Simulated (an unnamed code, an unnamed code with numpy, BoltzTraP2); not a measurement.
**MgI2: gap and masses at several levels of theory**

Aim: how much do the gap and the masses of MgI2 depend on the level of theory, and what does each level cost?

Method: DFT LDA, scalar-relativistic, plane waves, PAW, in the first sound run; inputs show where later runs differ, in the unnamed code.

The database entry behind the starting cell has ideal inner coordinates that were not refined, so it need not match the best structure at ambient conditions.

### Step 1. Starting point

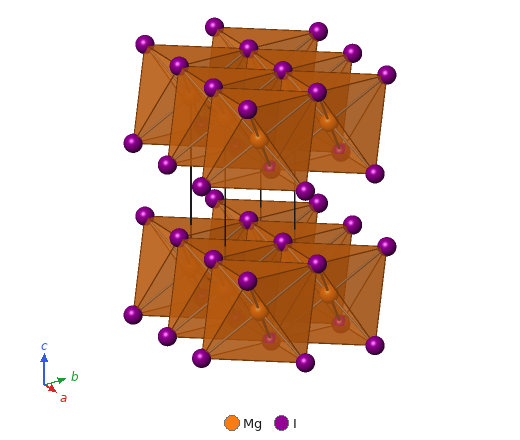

Start, viewed slightly off an axis; magnesium orange, iodine purple. 2×1×1 cells are drawn. Some periodic images of atoms are drawn too.

### Step 2. The cell as tabulated

The cell keeps its given size, so that the results do not carry the functional's error in volume. The ions relax in it.

The input, input.yaml:

```yaml
crystal:
  lattice:
    - [4.14, 0.0, 0.0]
    - [-2.07, 3.585345, 0.0]
    - [0.0, 0.0, 6.88]
  atoms:
    - { symbol: Mg, position: [0.0, 0.0, 0.0] }
    - { symbol: I, position: [0.333333, 0.666667, 0.25] }
    - { symbol: I, position: [0.666667, 0.333333, 0.75] }
kpoints:
  mp_grid: { grid: [6, 6, 4] }
hamiltonian:
  xc: lda
scf:
  occupations: { method: gaussian, width: 0.02 }
output:
  forces: true
  stress: true
  eigenvalues: true
  populations: true
relax:
  adjacent_minimum: "off"
  f_tol: 0.001
  max_steps: 60
```

Started as:

```bash
$ dft run input.yaml --threads 2 --pin off --max-ram 5120MiB --backend cpu --events-out ev --progress --plain --runs-dir out
```

Numbers of over 12 decimals in the logs are rounded to 6 here.

Output:

```text
[...]
F+E_penalty+E_count = -16616.52019123 eV   max|allowed force component| = 6.660e-4 eV/Å
  atoms:
    - { symbol: Mg, position: [0, 0, 0.0] }
    - { symbol: I, position: [0.333333, 0.666667, 0.238822] }
    - { symbol: I, position: [0.666667, 0.333333, 0.761178] }
--- Löwdin populations: 3 sites ---
  site symbol       q [e]
     0     Mg      8.6427
     1      I     17.5628
     2      I     17.5628
  spilling = 0.005267 (of n_electrons = 44.000000)
[key lines of the parts left out:]
SCF converged after 3 iterations
Free energy (F): -16616.520191 eV
Fermi energy:    6.396614 eV
P = ⅓ Tr σ = -0.9123 GPa (-9.123 kbar)
```

Elapsed: 3 s, on 2 threads of AMD EPYC 9R45, shared host; peak memory 0.45 GiB; 5.5 s of CPU time.

Relaxation path:

```csv
step,energy less that of the first step (eV),largest force component (eV/Å)
1,0.0000,0.3753
2,-0.0183,0.2437
3,-0.0293,0.0225
4,-0.0294,0.0006
5,-0.0294,0.0007
```

Forces are held to the 12 operations that the run works with; a distortion that breaks them can't arise in this run.

The atoms that moved most (Å):

```csv
atom,dx,dy,dz,length
I2,0.000,0.000,-0.077,0.077
I3,0.000,0.000,0.077,0.077
```

The relaxed structure:

```cif
data_structure
_symmetry_space_group_name_H-M 'P 1'
_symmetry_Int_Tables_number 1
_cell_length_a 4.1400
_cell_length_b 4.1400
_cell_length_c 6.8800
_cell_angle_alpha 90.000
_cell_angle_beta 90.000
_cell_angle_gamma 120.000
_cell_volume 102.12
loop_
_atom_site_label
_atom_site_type_symbol
_atom_site_fract_x
_atom_site_fract_y
_atom_site_fract_z
_atom_site_occupancy
Mg1 Mg 0.00000 0.00000 0.00000 1
I2 I 0.33333 0.66667 0.23882 1
I3 I 0.66667 0.33333 0.76118 1
```

Numbers from this step:

```
free energy                         : -16616.5202 eV
pressure                            : -0.9123 GPa
energy per atom                     : -5538.8401 eV
volume per atom                     : 34.04 Å³
VBM k                               : 0, 0, 0
CBM k                               : 0, -0.5, 0.25
gap on the ground-state mesh        : 3.402 eV
direct gap on the ground-state mesh : 3.508 eV
```

The relaxation ends 9.8 meV an atom lower, with a largest force component of 6.7e-4 eV/Å.

### Step 3. Curvature at the band edges

The curvature is taken from levels at small steps around each extremum, in 13 directions and at two step lengths.

The input, input.yaml:

```yaml
crystal:
  lattice:
    - [4.1399999009, 0.0, 0.0]
    - [-2.0699999504, 3.5853450858, 0.0]
    - [0.0, 0.0, 6.88]
  atoms:
    - { symbol: Mg, position: [0.0, 0.0, 0.0] }
    - { symbol: I, position: [0.3333333333, 0.6666666667, 0.2388216025] }
    - { symbol: I, position: [0.6666666667, 0.3333333333, 0.7611783975] }
kpoints:
  mp_grid: { grid: [6, 6, 4] }
hamiltonian:
  xc: lda
scf:
  occupations: { method: gaussian, width: 0.01 }
  n_extra_bands: 9
output:
  eigenvalues: true
  eigenstates:
    kpoints:
      - [0.0, -0.529256379, 0.315943387]
      - [0.005271212, -0.531891985, 0.315943387]
      - [0.0, -0.524691376, 0.315943387]
      - [0.0, -0.529256379, 0.324703275]
      - [0.003727309, -0.52789209, 0.315943387]
      - [0.003727309, -0.534347979, 0.315943387]
      - [0.003727309, -0.531120034, 0.322137564]
      - [0.003727309, -0.531120034, 0.309749211]
      [... 204 more points cut here ...]
checkpoint:
  read: start.run
  write: ck
  compress: false
  write_wavefunctions: false
  write_every: 100000
```

Output:

```text
[...]
Crystal: 3 atoms, lattice volume = 102.122 Å³
Basis set: ecut = 420 eV, 1979 PW (Γ)
Bands: 31, of which v1, the nominal top of the filled ones, is band 22 counted from 1 (21 counted from 0)
Symmetry: 12 space group operations
[...]
k-points: 24 of 144
[...]
--- Band table (eV; the first three rows and the last of 24) ---
  k-point 0: bands = [... 18 lower, 4.2177, 4.6095, 4.6095, 4.6960, 8.2038, 9.3016, 11.3088, 11.3088, ... 5 higher]
  k-point 1: bands = [... 18 lower, 4.2558, 4.2558, 4.5698, 4.5698, 8.7347, 9.3505, 11.2159, 11.2159, ... 5 higher]
  k-point 2: bands = [... 18 lower, 4.3076, 4.3076, 4.5163, 4.5163, 9.1929, 9.3823, 11.1365, 11.1365, ... 5 higher]
  k-point 23: bands = [... 18 lower, 1.8476, 2.4381, 4.1332, 4.1332, 9.4721, 10.3975, 10.3975, 11.8854, ... 5 higher]
[key lines of the parts left out:]
SCF converged after 3 iterations
Free energy (F): -16616.520191 eV
Fermi energy:    6.396693 eV
```

The job ended after 4.2 s (2 threads; peak memory 0.59 GiB).

This step gave:

```
gap                             : 3.374 eV
least direct gap at the extrema : 3.508 eV
```

Principal masses from central differences at 0.008 and 0.03 1/Å; none where several bands meet, where no mass tensor could be fitted or where the gap at the point is too small for a parabola. Band extrema:

```csv
band,point,k1,k2,k3,valleys in the zone,degeneracy,E - E_VBM (eV),direct gap there (eV),m1 (m_e),m2 (m_e),m3 (m_e),DOS mass of one valley (m_e),conductivity mass (m_e),non-parabolicity (1/eV)
conduction,"(0,0.47,0.32)",0,0.4707,0.3159,6,1,3.374,3.995,0.256,0.665,0.958,0.547,0.465,-
conduction,Γ,0,0,0,1,1,3.508,3.508,0.208,0.208,0.267,0.226,0.224,-
conduction,K,0.3333,0.3333,0,2,1,3.833,5.061,0.438,0.866,0.866,0.69,0.653,-
valence,Γ,0,0,0,1,1,0,3.508,0.23,6.65,6.69,2.17,0.645,-
```

The refined gap is 3.374 eV, 27 meV under the value on the ground-state mesh, which misses an extremum. Spin–orbit coupling is left out, and with these heavy atoms it can move the edges and change the masses.

### Step 4. Ground state, PBE with spin–orbit coupling

This step: DFT PBE, spin-orbit coupling, plane waves, PAW (unnamed code).

input.yaml, the sections that differ from step 3:

```yaml
hamiltonian:
  xc: pbe
  pseudopotentials: { kind: paw_fr }
scf:
  occupations: { method: gaussian, width: 0.01 }
output:
  forces: true
  stress: true
  eigenvalues: true
  populations: true
magnetization:
  noncollinear: true
  spin_orbit: true
# crystal, kpoints: as in step 3
# checkpoint: removed
```

Output:

```text
[...]
non-collinear run that drives no moment, with spin-orbit: no starting moment large enough to seed its density (crystal.atoms[].spin), no starting occupations that ask for one, no magnetisation constraint and no magnetic field, so the semilocal B_xc is pinned to zero
Crystal: 3 atoms, lattice volume = 102.122 Å³
[...]
k-point 2: bands = [... 40 lower, 4.9096, 4.9096, 5.1325, 5.1325, 9.6701, 9.6701, 9.8290, 9.8290, ... 6 higher]
  k-point 23: bands = [... 40 lower, 4.3256, 4.3256, 4.5286, 4.5286, 9.8524, 9.8524, 10.7963, 10.7963, ... 6 higher]
--- Löwdin populations: 3 sites ---
  site symbol       q [e]
     0     Mg      8.6334
     1      I     17.5693
     2      I     17.5693
  spilling = 0.005181 (of n_electrons = 44.000000)
[key lines of the parts left out:]
SCF converged after 9 iterations
Magnetization: |M| = 0.0000 μB,  M = (+0.0000, +0.0000, +0.0000) μB
Free energy (F): -16958.880129 eV
Fermi energy:    6.906829 eV
P = ⅓ Tr σ = 1.8555 GPa (18.555 kbar)
```

Elapsed: 4.6 s, on 2 threads; peak memory 0.69 GiB.

Numbers from this step:

| Property | Result |
| --- | --- |
| free energy | -16958.8801 eV |
| pressure | 1.855 GPa |
| energy per atom | -5652.9600 eV |
| gap on the ground-state mesh | 3.233 eV |
| direct gap on the ground-state mesh | 3.464 eV |

At this level the gap is 3.23 eV on the k-mesh of the self-consistent run, which can miss the band edges.

### Step 5. Curvature at the band edges, PBE with spin–orbit coupling

input.yaml, the sections that differ from step 4:

```yaml
scf:
  occupations: { method: gaussian, width: 0.01 }
  n_extra_bands: 18
output:
  eigenvalues: true
  eigenstates:
    kpoints:
      - [0.0, -0.529023201, 0.311421926]
      - [0.005271212, -0.531658807, 0.311421926]
      - [0.0, -0.524458198, 0.311421926]
      - [0.0, -0.529023201, 0.320181814]
      - [0.003727309, -0.527658911, 0.311421926]
      - [0.003727309, -0.5341148, 0.311421926]
      - [0.003727309, -0.530886856, 0.317616102]
      - [0.003727309, -0.530886856, 0.30522775]
      [... 204 more points cut here ...]
checkpoint:
  read: start.run
  write: ck
  compress: false
  write_wavefunctions: false
  write_every: 100000
# crystal, kpoints, hamiltonian, magnetization: as in step 4
```

Output:

```text
[...]
k-point 0: bands = [... 40 lower, 5.2275, 5.2275, 5.2903, 5.2903, 8.7547, 8.7547, 9.7363, 9.7363, ... 14 higher]
  k-point 1: bands = [... 40 lower, 4.8589, 4.8589, 5.1868, 5.1868, 9.2497, 9.2497, 9.7876, 9.7876, ... 14 higher]
  k-point 2: bands = [... 40 lower, 4.9096, 4.9096, 5.1325, 5.1325, 9.6700, 9.6700, 9.8289, 9.8289, ... 14 higher]
  k-point 23: bands = [... 40 lower, 4.3256, 4.3256, 4.5286, 4.5286, 9.8524, 9.8524, 10.7963, 10.7963, ... 14 higher]
[key lines of the parts left out:]
SCF converged after 3 iterations
Magnetization: |M| = 0.0000 μB,  M = (+0.0000, +0.0000, +0.0000) μB
Free energy (F): -16958.880143 eV
Fermi energy:    6.906820 eV
```

It took 47 s on 2 threads; peak memory 1.4 GiB; 93 s of CPU time.

Numbers from this step:

```
gap                             : 3.209 eV
valence splittings              : 0.0628, 0.4725 eV below the top, at the valence-band maximum
least direct gap at the extrema : 3.464 eV
```

Principal masses from central differences at 0.008 and 0.03 1/Å; none where several bands meet, where no mass tensor could be fitted or where the gap at the point is too small for a parabola. Band extrema:

```csv
band,point,k1,k2,k3,valleys in the zone,degeneracy,E - E_VBM (eV),direct gap there (eV),m1 (m_e),m2 (m_e),m3 (m_e),DOS mass of one valley (m_e),conductivity mass (m_e),non-parabolicity (1/eV)
conduction,"(0,0.47,0.31)",0,0.471,0.3114,6,2,3.209,3.905,0.264,0.678,1.05,0.572,0.482,-
conduction,Γ,0,0,0,1,2,3.464,3.464,0.219,0.219,0.289,0.24,0.238,-
conduction,K,0.3333,0.3333,0,2,2,3.66,5.071,0.453,0.917,0.917,0.725,0.684,-
valence,Γ,0,0,0,1,2,0,3.464,0.305,1.24,1.24,0.778,0.613,-
```

The gap goes from 3.37 eV at the first level to 3.21 eV.

### Step 6. Self-consistent run, PBEsol

The same cell under PBEsol, with the cutoff that its files recommend.

This step: DFT PBEsol, scalar-relativistic, plane waves, PseudoDojo norm-conserving pseudopotentials (unnamed code).

input.yaml, the sections that differ from step 5:

```yaml
hamiltonian:
  xc: pbesol
  pseudopotentials: { kind: nc, accuracy: standard }
scf:
  occupations: { method: gaussian, width: 0.01 }
output:
  forces: true
  stress: true
  eigenvalues: true
  populations: true
# crystal, kpoints: as in step 5
# magnetization: removed
# checkpoint: removed
```

Output:

```text
[...]
Crystal: 3 atoms, lattice volume = 102.122 Å³
Basis set: ecut = 1142.878222 eV, 8989 PW (Γ), exchange–correlation on 96×96×160 points (8 copies of the dense FFT grid, shifted against one another)
Bands: 16, of which v1, the nominal top of the filled ones, is band 12 counted from 1 (11 counted from 0)
Symmetry: 12 space group operations
[...]
k-points: 24 of 144
[...]
k-point 1: bands = [... 8 lower, 2.8132, 2.8132, 3.1295, 3.1295, 7.4257, 7.9539, 9.8159, 9.8159]
  k-point 2: bands = [... 8 lower, 2.8643, 2.8643, 3.0766, 3.0766, 7.8647, 7.9928, 9.7373, 9.7373]
  k-point 23: bands = [... 8 lower, 0.4056, 1.0019, 2.6908, 2.6908, 8.1330, 9.0095, 9.0095, 10.5628]
--- Löwdin populations: 3 sites ---
  site symbol       q [e]
     0     Mg      8.6645
     1      I      7.5468
     2      I      7.5468
  spilling = 0.010079 (of n_electrons = 24.000000)
[key lines of the parts left out:]
SCF converged after 7 iterations
Free energy (F): -2321.870018 eV
Fermi energy:    5.002243 eV
P = ⅓ Tr σ = 0.3468 GPa (3.468 kbar)
```

Run time: 2.1 s. Hardware: 2 threads; peak memory 0.61 GiB.

Numbers from this step:

| Property | Result |
| --- | --- |
| free energy | -2321.8700 eV |
| pressure | 0.3468 GPa |
| energy per atom | -773.9567 eV |
| gap on the ground-state mesh | 3.497 eV |
| direct gap on the ground-state mesh | 3.660 eV |

At this level the gap is 3.50 eV on the k-mesh of the self-consistent run, which can miss the band edges.

### Step 7. Effective masses, PBEsol

input.yaml, the sections that differ from step 6:

```yaml
scf:
  occupations: { method: gaussian, width: 0.01 }
  n_extra_bands: 9
output:
  eigenvalues: true
  eigenstates:
    kpoints:
      - [0.0, -0.52859706, 0.311381658]
      - [0.005271212, -0.531232666, 0.311381658]
      - [0.0, -0.524032057, 0.311381658]
      - [0.0, -0.52859706, 0.320141546]
      - [0.003727309, -0.52723277, 0.311381658]
      - [0.003727309, -0.533688659, 0.311381658]
      - [0.003727309, -0.530460715, 0.317575834]
      - [0.003727309, -0.530460715, 0.305187482]
      [... 204 more points cut here ...]
checkpoint:
  read: start.run
  write: ck
  compress: false
  write_wavefunctions: false
  write_every: 100000
# crystal, kpoints, hamiltonian: as in step 6
```

Output:

```text
[...]
Crystal: 3 atoms, lattice volume = 102.122 Å³
Basis set: ecut = 1142.878222 eV, 8989 PW (Γ)
Bands: 21, of which v1, the nominal top of the filled ones, is band 12 counted from 1 (11 counted from 0)
Symmetry: 12 space group operations
[...]
k-points: 24 of 144
[...]
--- Band table (eV; the first three rows and the last of 24) ---
  k-point 0: bands = [... 8 lower, 2.7755, 3.1690, 3.1690, 3.2536, 6.9138, 7.9013, 9.9079, 9.9079, ... 5 higher]
  k-point 1: bands = [... 8 lower, 2.8132, 2.8132, 3.1295, 3.1295, 7.4258, 7.9539, 9.8159, 9.8159, ... 5 higher]
  k-point 2: bands = [... 8 lower, 2.8644, 2.8644, 3.0766, 3.0766, 7.8648, 7.9929, 9.7374, 9.7374, ... 5 higher]
  k-point 23: bands = [... 8 lower, 0.4056, 1.0020, 2.6908, 2.6908, 8.1331, 9.0095, 9.0095, 10.5632, ... 5 higher]
[key lines of the parts left out:]
SCF converged after 3 iterations
Free energy (F): -2321.870200 eV
Fermi energy:    5.002284 eV
```

Wall time 12 s (2 threads); peak memory 1.2 GiB.

This step gave:

- free energy: -2321.8702 eV
- gap: 3.473 eV
- least direct gap at the extrema: 3.660 eV

Principal masses from central differences at 0.008 and 0.03 1/Å; none where several bands meet, where no mass tensor could be fitted or where the gap at the point is too small for a parabola. Band extrema:

```csv
band,point,k1,k2,k3,valleys in the zone,degeneracy,E - E_VBM (eV),direct gap there (eV),m1 (m_e),m2 (m_e),m3 (m_e),DOS mass of one valley (m_e),conductivity mass (m_e),non-parabolicity (1/eV)
conduction,"(0,0.47,0.31)",0,0.4714,0.3114,6,1,3.473,4.088,0.254,0.673,0.999,0.555,0.467,-
conduction,Γ,0,0,0,1,1,3.66,3.66,0.213,0.213,0.28,0.233,0.231,-
conduction,K,0.3333,0.3333,0,2,1,3.942,5.16,0.442,0.872,0.873,0.695,0.658,-
valence,Γ,0,0,0,1,1,0,3.66,0.237,6.58,6.58,2.17,0.663,-
```

The gap goes from 3.37 eV at the first level to 3.47 eV.

### Step 8. The levels side by side

This step: a comparison of the levels above (unnamed code with numpy post-processing).

Conductivity masses. Electrons: from the curvature at the edge. Holes: thermal values at 300 K, over all valleys and branches. CPU times add up the ground-state, band and mass runs of each level on shared hosts; where the first level's ground state is a relaxation, they do not compare like with like.

```csv
level,gap (eV),VBM,CBM,electron conductivity mass (mₑ),hole conductivity mass (mₑ),CPU (s)
"LDA, PAW",3.374,Γ,"k = (0, 0.47, 0.32)",0.465,1.21,29
"PBE, spin-orbit coupling, PAW",3.209,Γ,"k = (0, 0.47, 0.31)",0.482,1.32,265
"PBEsol, PseudoDojo norm-conserving pseudopotentials",3.473,Γ,"k = (0, 0.47, 0.31)",0.467,1.23,68
```

### Step 9. Summary of results

| Property | Result |
| --- | --- |
| LDA, PAW | gap 3.37 eV, Γ to k = (0, 0.47, 0.32), electron conductivity mass 0.465 mₑ |
| PBE, spin-orbit coupling, PAW | gap 3.21 eV, Γ to k = (0, 0.47, 0.31), electron conductivity mass 0.482 mₑ |
| PBEsol, PseudoDojo norm-conserving pseudopotentials | gap 3.47 eV, Γ to k = (0, 0.47, 0.31), electron conductivity mass 0.467 mₑ |

In words: The electron mass stays between 0.465 and 0.482 mₑ. At the common cell the levels leave pressures from -0.9 to 1.9 GPa; each relaxed on its own would give another gap. The widest gap comes from a level without spin–orbit coupling, which acts on the edges that have heavy-atom p or d character. Every level here is semilocal, and such functionals tend to give gaps that are too small, so their spread is no measure of the error. All levels share one cell, so the differences come from the level of theory, with the cutoffs and files that go with it. The order of the valleys is fragile: by their volume potentials in LDA the Γ valley drops below the k = (0, 0.47, 0.32) valley at a volume change of about +4.9 %.

[Launcher and loader lines and one remark on files are left out of these logs.]

[Logs are printed without paths, hosts, clocks, repeated set-up lines and the standing remarks that a program may print on its own settings, such as how far it seeks lower states.]

[Hosts, paths, dates, database ids (printed as entryN), source tags and the programs' standing remarks are cut or masked in the printed files.]
